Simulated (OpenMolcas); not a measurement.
## Run report: Fe³⁺, multiconfigurational calculation

System: Fe³⁺, among 4 point charges of −2 e at 1.75 Å, square (D4h), whose field is part of the energies.
Method: state-averaged SS-CASPT2, IPEA shift 0.25, imaginary shift 0.1 hartree, closed shells 3s 3p correlated, active space 5 electrons in the shell 3d, basis ANO-RCC-VDZP, DKH2 scalar Hamiltonian, spin-orbit coupling by RASSI with atomic mean-field integrals (OpenMolcas).

## Input
```
&GATEWAY
Coord
1

Fe 0.0 0.0 0.0
Basis=ANO-RCC-VDZP
Group=XYZ
NoMove
AngMom=0.0 0.0 0.0
AMFI
XField
2 Angstrom 0
1.750000 0.000000 0.000000 -2.000000
0.000000 1.750000 0.000000 -2.000000
&SEWARD
&RASSCF
FileOrb=start.orb
Symmetry=1
Spin=6
nActEl=5 0 0
Inactive=3 6
Ras2=5 0
CIRoot=1 1 1
SDav=1
CIMx=300
Iter=120 100
PrWF=0.3
OrbListing=Nothing
MaxOrb=0
>>> COPY $Project.JobIph JOB001
&RASSCF
FileOrb=start.orb
Symmetry=1
Spin=4
nActEl=5 0 0
Inactive=3 6
Ras2=5 0
CIRoot=24 24 1
SDav=24
CIMx=300
Iter=120 100
PrWF=0.3
OrbListing=Nothing
MaxOrb=0
>>> COPY $Project.JobIph JOB002
&RASSCF
FileOrb=start.orb
Symmetry=1
Spin=2
nActEl=5 0 0
Inactive=3 6
Ras2=5 0
CIRoot=75 75 1
SDav=75
CIMx=300
Iter=120 100
PrWF=0.3
OrbListing=Nothing
MaxOrb=0
>>> COPY $Project.JobIph JOB003
&RASSI
NrOfJobIphs=3 1 24 75
1
1 2 3 4 5 6 7 8 9 10 11 12 13 14 15 16 17 18 19 20 21 22 23 24
1 2 3 4 5 6 7 8 9 10 11 12 13 14 15 16 17 18 19 20 21 22 23 24 25 26 27
28 29 30 31 32 33 34 35 36 37 38 39 40 41 42 43 44 45 46 47 48 49 50 51
52 53 54 55 56 57 58 59 60 61 62 63 64 65 66 67 68 69 70 71 72 73 74 75
IphNames
JOB001
JOB002
JOB003
EJob
SpinOrbit
DIPRint=1.0
SOCoupling=1000.0
Subsets=2
Property=9
'ANGMOM' 1 'ANGMOM' 2 'ANGMOM' 3 'MLTPL  1' 1 'MLTPL  1' 2 'MLTPL  1' 3
'AMFI' 1 'AMFI' 2 'AMFI' 3
SOProperty=3
'ANGMOM' 1 'ANGMOM' 2 'ANGMOM' 3
>>> COPY JOB001 $Project.JobIph
&CASPT2
Multistate=1 1
Frozen=2 3
IPEA=0.25
Imaginary=0.1
MaxIter=60
WThr=0.0 0.3 0.05
PrWF=0.5
NoMix
>>> COPY JOB002 $Project.JobIph
&CASPT2
Multistate=24 1 2 3 4 5 6 7 8 9 10 11 12 13 14 15 16 17 18 19 20 21 22
23 24
NoMult
Frozen=2 3
IPEA=0.25
Imaginary=0.1
MaxIter=60
WThr=0.0 0.3 0.05
PrWF=0.5
NoMix
>>> COPY JOB003 $Project.JobIph
&CASPT2
Multistate=75 1 2 3 4 5 6 7 8 9 10 11 12 13 14 15 16 17 18 19 20 21 22
23 24 25 26 27 28 29 30 31 32 33 34 35 36 37 38 39 40 41 42 43 44 45 46
47 48 49 50 51 52 53 54 55 56 57 58 59 60 61 62 63 64 65 66 67 68 69 70
71 72 73 74 75
NoMult
Frozen=2 3
IPEA=0.25
Imaginary=0.1
MaxIter=60
WThr=0.0 0.3 0.05
PrWF=0.5
NoMix
```

The file start.orb holds starting orbitals from an earlier step. A driver script formed the levels outside the program, from RASSI's spin-orbit matrix and the CASPT2 energies (for multi-state variants, the effective Hamiltonian), averaged over the components of each term or state. The log and the time are those of the CASPT2 step.

Command:
```bash
OMP_NUM_THREADS=1 MOLCAS_MEM=1689 MOLCAS_PROJECT=a pymolcas a.inp > a.log  # once for each step of the input, in one work folder
```

## The program's output (extracts)
```
--- CASPT2 ---
Orbital specifications:
      -----------------------

      Symmetry species                           1   2
                                                ag  au
      Frozen orbitals                            2   3
      Inactive orbitals                          1   3
      Active orbitals                            5   0
      Secondary orbitals                         7  13
      Deleted orbitals                           0   0
      Number of basis functions                 15  19
Type of calculation                        SS-CASPT2
      Fock operator                              state-specific
      IPEA shift                                 0.25
      Real shift                                 0.00
      Imaginary shift                            0.10
      The input orbitals will be transformed to quasi-canonical
Reference energy:       -1276.7569539018
      E2 (Non-variational):      -0.2675781221
      Shift correction:          -0.0001005114
      E2 (Variational):          -0.2676786335
      Total energy:           -1277.0246325353
      Residual norm:              0.0000003227
      Reference weight:           0.95888
      Contributions to the CASPT2 correlation energy
      Active & Virtual Only:         -0.0540645315
      One Inactive Excited:          -0.1368832720
      Two Inactive Excited:          -0.0766303186
::    CASPT2 Root  1     Total energy:  -1277.02463254
--- CASPT2 ---
Orbital specifications:
      -----------------------

      Symmetry species                           1   2
                                                ag  au
      Frozen orbitals                            2   3
      Inactive orbitals                          1   3
      Active orbitals                            5   0
      Secondary orbitals                         7  13
      Deleted orbitals                           0   0
      Number of basis functions                 15  19
Type of calculation                        SS-CASPT2
      Fock operator                              state-specific
      IPEA shift                                 0.25
      Real shift                                 0.00
      Imaginary shift                            0.10
      The input orbitals will be transformed to quasi-canonical
Reference energy:       -1276.6310937608
      E2 (Non-variational):      -0.2896533734
      Shift correction:          -0.0001201114
      E2 (Variational):          -0.2897734848
      Total energy:           -1276.9208672457
      Residual norm:              0.0000004901
      Reference weight:           0.95296
      Contributions to the CASPT2 correlation energy
      Active & Virtual Only:         -0.0664974347
      One Inactive Excited:          -0.1430146002
      Two Inactive Excited:          -0.0801413384
Reference energy:       -1276.6220945420
      E2 (Non-variational):      -0.2834334339
      Shift correction:          -0.0001385933
      E2 (Variational):          -0.2835720272
      Total energy:           -1276.9056665692
      Residual norm:              0.0000001322
      Reference weight:           0.95513
      Contributions to the CASPT2 correlation energy
      Active & Virtual Only:         -0.0624655408
      One Inactive Excited:          -0.1409895805
      Two Inactive Excited:          -0.0799783126
::    CASPT2 Root  1     Total energy:  -1276.92086725
::    CASPT2 Root  2     Total energy:  -1276.90566657
::    CASPT2 Root  3     Total energy:  -1276.90566658
::    CASPT2 Root  4     Total energy:  -1276.90035588
::    CASPT2 Root  5     Total energy:  -1276.88379313
::    CASPT2 Root  6     Total energy:  -1276.88379313
::    CASPT2 Root  7     Total energy:  -1276.87759385
::    CASPT2 Root  8     Total energy:  -1276.87762864
::    CASPT2 Root  9     Total energy:  -1276.87762865
::    CASPT2 Root 10     Total energy:  -1276.87367862
::    CASPT2 Root 11     Total energy:  -1276.86370180
::    CASPT2 Root 12     Total energy:  -1276.85809681
::    CASPT2 Root 13     Total energy:  -1276.85702046
::    CASPT2 Root 14     Total energy:  -1276.82762883
::    CASPT2 Root 15     Total energy:  -1276.83317659
::    CASPT2 Root 16     Total energy:  -1276.81474190
::    CASPT2 Root 17     Total energy:  -1276.81474189
::    CASPT2 Root 18     Total energy:  -1276.76908340
::    CASPT2 Root 19     Total energy:  -1276.74446012
::    CASPT2 Root 20     Total energy:  -1276.74446011
::    CASPT2 Root 21     Total energy:  -1276.72146507
::    CASPT2 Root 22     Total energy:  -1276.71389342
::    CASPT2 Root 23     Total energy:  -1276.71389341
::    CASPT2 Root 24     Total energy:  -1276.68925190
--- CASPT2 ---
Orbital specifications:
      -----------------------

      Symmetry species                           1   2
                                                ag  au
      Frozen orbitals                            2   3
      Inactive orbitals                          1   3
      Active orbitals                            5   0
      Secondary orbitals                         7  13
      Deleted orbitals                           0   0
      Number of basis functions                 15  19
Type of calculation                        SS-CASPT2
      Fock operator                              state-specific
      IPEA shift                                 0.25
      Real shift                                 0.00
      Imaginary shift                            0.10
      The input orbitals will be transformed to quasi-canonical
Reference energy:       -1276.5461692911
      E2 (Non-variational):      -0.2914245610
      Shift correction:          -0.0001395311
      E2 (Variational):          -0.2915640920
      Total energy:           -1276.8377333831
      Residual norm:              0.0000005331
      Reference weight:           0.95160
      Contributions to the CASPT2 correlation energy
      Active & Virtual Only:         -0.0652620856
      One Inactive Excited:          -0.1505055342
      Two Inactive Excited:          -0.0756569412
Reference energy:       -1276.5448433545
      E2 (Non-variational):      -0.2857683311
      Shift correction:          -0.0001332789
      E2 (Variational):          -0.2859016100
      Total energy:           -1276.8307449645
      Residual norm:              0.0000004817
      Reference weight:           0.95409
      Contributions to the CASPT2 correlation energy
      Active & Virtual Only:         -0.0614809244
      One Inactive Excited:          -0.1503919620
      Two Inactive Excited:          -0.0738954446
::    CASPT2 Root  1     Total energy:  -1276.83773338
::    CASPT2 Root  2     Total energy:  -1276.83074496
::    CASPT2 Root  3     Total energy:  -1276.83074497
::    CASPT2 Root  4     Total energy:  -1276.83485402
::    CASPT2 Root  5     Total energy:  -1276.82820270
::    CASPT2 Root  6     Total energy:  -1276.82674756
::    CASPT2 Root  7     Total energy:  -1276.82674756
::    CASPT2 Root  8     Total energy:  -1276.82275191
::    CASPT2 Root  9     Total energy:  -1276.82502904
::    CASPT2 Root 10     Total energy:  -1276.81578825
::    CASPT2 Root 11     Total energy:  -1276.81578825
::    CASPT2 Root 12     Total energy:  -1276.81723107
::    CASPT2 Root 13     Total energy:  -1276.81111607
::    CASPT2 Root 14     Total energy:  -1276.81662649
::    CASPT2 Root 15     Total energy:  -1276.81735747
::    CASPT2 Root 16     Total energy:  -1276.81735746
::    CASPT2 Root 17     Total energy:  -1276.80887214
::    CASPT2 Root 18     Total energy:  -1276.81356189
::    CASPT2 Root 19     Total energy:  -1276.81356188
::    CASPT2 Root 20     Total energy:  -1276.80423226
::    CASPT2 Root 21     Total energy:  -1276.80945315
::    CASPT2 Root 22     Total energy:  -1276.80192923
::    CASPT2 Root 23     Total energy:  -1276.79848067
::    CASPT2 Root 24     Total energy:  -1276.79848067
::    CASPT2 Root 25     Total energy:  -1276.79794303
::    CASPT2 Root 26     Total energy:  -1276.79216565
::    CASPT2 Root 27     Total energy:  -1276.78596972
::    CASPT2 Root 28     Total energy:  -1276.78722075
::    CASPT2 Root 29     Total energy:  -1276.78722075
::    CASPT2 Root 30     Total energy:  -1276.78211876
```

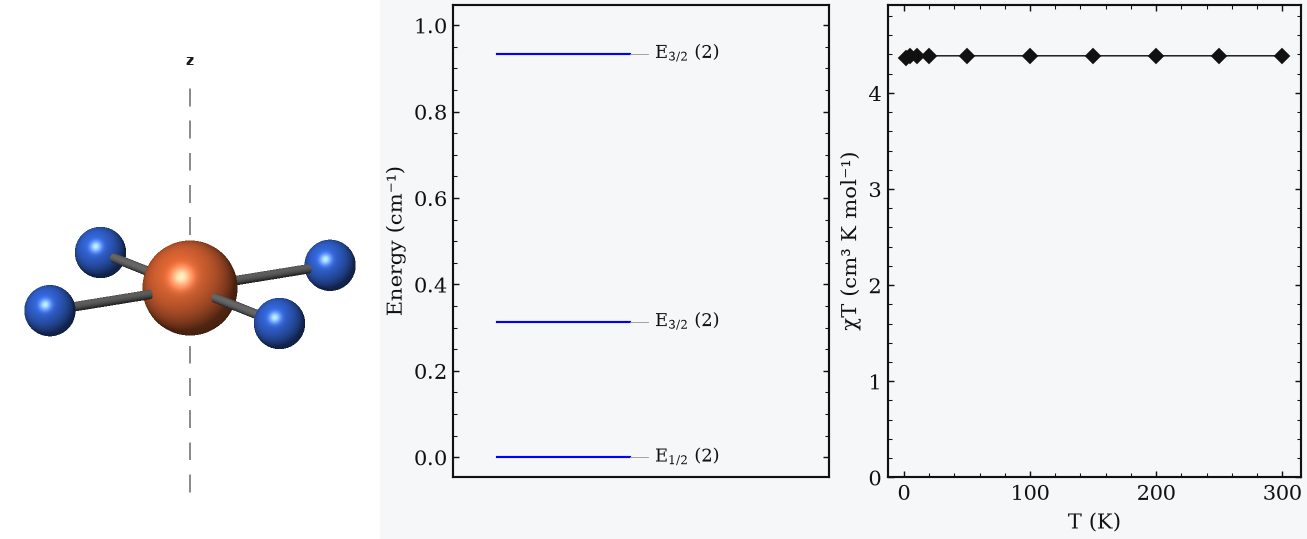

Figure 1. Fe³⁺ (3d⁵) among 4 point charges of −2 e at 1.75 Å, arranged as: square (D4h), with its levels and susceptibility. Labels give the representation in O, Td, D4 or D3 as the site allows (double group for half-integer spin) where it could be assigned and, in brackets, the degeneracy; spin-free states, where drawn, share the zero of the spin-orbit levels. Powder susceptibility by Van Vleck's formula. The ground level is E₁/₂, a Kramers doublet, 100 % from states of spin multiplicity 6. Its principal g values are 2.00, 6.01 and 6.01, easy-plane. The next level lies at 0.31 cm⁻¹ (E₃/₂). χT is 4.37 cm³ K mol⁻¹ at 2 K and 4.39 at 300 K, an effective moment of 5.92 μB.

## Key numbers

- outcome: converged
- energy of the lowest spin-free term: −1277.02463 hartree
- energy of the lowest spin-orbit level: −1277.02478 hartree
- CASPT2 correlation energy: −0.2677 hartree
- largest spread among components of a term: 0.0 cm⁻¹
- lowest reference weight: 0.948
- hardware: 1 thread of Arm Neoverse V1, 24 GiB of memory available, shared host
- wall time: 7.8 s

## Remarks

Limits: point charges lack covalency, field too small at true ligand charges; small active space favours high spin, ground spin may be wrong.
